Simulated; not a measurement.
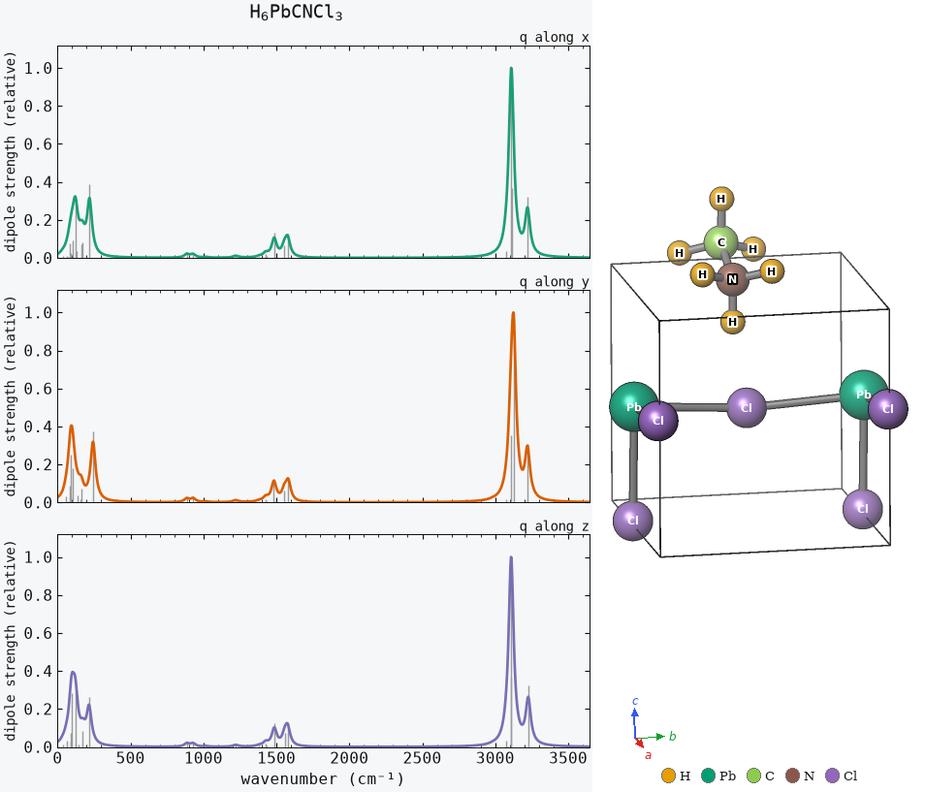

The figure shows the polar optical modes, transverse and longitudinal, for each direction of approach to the zone centre for H₆PbCNCl₃, space group Pm (No. 6). Lines are broadened by Lorentzians of 42 cm⁻¹ full width; each panel is scaled to its strongest line. The conventional cell is drawn beside the plot.

The given structure:
```cif
data_structure
_symmetry_space_group_name_H-M 'P 1'
_symmetry_Int_Tables_number 1
_cell_length_a 5.6388
_cell_length_b 5.6043
_cell_length_c 5.7865
_cell_angle_alpha 90.000
_cell_angle_beta 88.778
_cell_angle_gamma 90.000
_cell_volume 182.82
loop_
_atom_site_label
_atom_site_type_symbol
_atom_site_fract_x
_atom_site_fract_y
_atom_site_fract_z
_atom_site_occupancy
H1 H 0.91971 0.50000 0.76798 1
H2 H 0.80710 0.33899 0.01539 1
H3 H 0.80710 0.66101 0.01539 1
H4 H 0.23768 0.34877 0.00502 1
H5 H 0.23768 0.65123 0.00502 1
H6 H 0.13897 0.50000 0.23570 1
Pb1 Pb 0.46968 0.00000 0.49070 1
C1 C 0.90196 0.50000 0.95723 1
N1 N 0.14136 0.50000 0.05591 1
Cl1 Cl 0.43207 0.00000 0.98299 1
Cl2 Cl 0.41776 0.50000 0.53264 1
Cl3 Cl 0.96730 0.00000 0.43142 1
```

Calculation: optical phonons of an insulator on the approach to the zone centre along x, y and z with the field of polar modes, imaginary frequencies are negative, field response on a mesh refined by the program; plane waves with PAW datasets. Level: PBEsol, no spin polarisation.

| setting | value |
| --- | --- |
| wave cutoff | 420 eV |
| k mesh | 6×6×6 |
| occupations | fixed |
| pressure | 0 GPa |

Keep in mind: field response not converged on the k mesh.

The computed values:

| at | frequency (cm⁻¹) | dipole strength ((D/Å)²/amu) |
| --- | --- | --- |
| x | 36.2 | 0.434 |
| x | 54.6 | 0.019 |
| x | 61.8 | 0.036 |
| x | 62.0 | 0.001 |
| x | 62.9 | 0.336 |
| x | 69.5 | 0.163 |
| x | 85.1 | 2.53 |
| x | 93.6 | 0.896 |
| x | 101.3 | 3.12 |
| x | 121.3 | 9.8 |
| x | 133.9 | 1.21 |
| x | 154.7 | 0.004 |
| x | 161.4 | 2.44 |
| x | 173.7 | 2.74 |
| x | 219.1 | 13 |
| x | 350.8 | 0.001 |
| x | 886.4 | 0.845 |
| x | 927.8 | 0.796 |
| x | 1016.1 | 0.167 |
| x | 1219.5 | 0.42 |
| x | 1242.5 | 0.06 |
| x | 1381.8 | 0.234 |
| x | 1423.9 | 0.661 |
| x | 1433.4 | 0.292 |
| x | 1484.9 | 4.4 |
| x | 1554.5 | 2.21 |
| x | 1577.4 | 4.18 |
| x | 2982.7 | 0.079 |
| x | 3075.9 | 1.14 |
| x | 3084.1 | 0.029 |
| x | 3109.6 | 33.3 |
| x | 3112.9 | 12.3 |
| x | 3221.6 | 10.6 |
| y | 40.5 | 0.027 |
| y | 54.6 | 0.02 |
| y | 60.1 | 1.09 |
| y | 62.0 | 0.002 |
| y | 62.0 | 0.004 |
| y | 69.5 | 0.223 |
| y | 85.0 | 2.97 |
| y | 92.3 | 8.73 |
| y | 95.8 | 0.02 |
| y | 106.0 | 6.23 |
| y | 134.5 | 1.33 |
| y | 154.7 | 0.003 |
| y | 160.5 | 0.495 |
| y | 161.8 | 2.45 |
| y | 243.3 | 12.8 |
| y | 350.8 | 0.003 |
| y | 885.4 | 0.794 |
| y | 929.1 | 0.842 |
| y | 1015.9 | 0.156 |
| y | 1219.2 | 0.414 |
| y | 1242.5 | 0.06 |
| y | 1381.7 | 0.238 |
| y | 1424.6 | 0.638 |
| y | 1433.3 | 0.285 |
| y | 1482.9 | 4.34 |
| y | 1554.5 | 2.21 |
| y | 1581.4 | 4.25 |
(the first 60 of 99 rows)

Cost: the PBEsol phonon run behind this took 9.4 min of wall time on 4 threads of Arm Neoverse V2, with a peak memory of 3.1 GiB. Launch command: `dft run input.yaml --threads 4 --pin off --max-ram 12288MiB --backend cpu --events-out ev --progress --plain --runs-dir out`. The host was shared with other jobs. The program was a development build.
